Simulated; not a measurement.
# Atoms in LaIn₃

LaIn₃ (space group Pm3̄m, No. 221), with a = 4.706 Å. The picture shows the structure after relaxing cell and atoms with PBEsol.

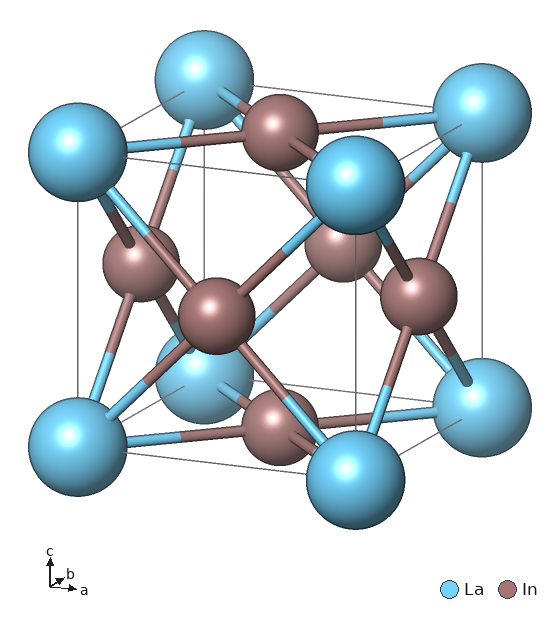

An atom on a face belongs half to this cell, one on an edge a quarter and one at a corner an eighth, since the neighbouring cells share it. That gives:

| element | place | drawn | share of each | atoms |
| --- | --- | --- | --- | --- |
| La | at a corner | 8 | 1/8 | 1 |
| In | on a face | 6 | 1/2 | 3 |

So the cell holds 1 La and 3 In, which is one formula unit of LaIn₃.

Its volume is 104.20 Å³ and the atoms in it weigh 483.36 u, so the density is 483.36 × 1.6605 / 104.20 = 7.70 g/cm³.

Cost of the run (cell relaxation, PBEsol, LaIn3, 4 atoms, k-mesh 8×8×8, cutoff 420 eV): 27 s of wall time on 1 thread of Arm Neoverse V2, shared host.
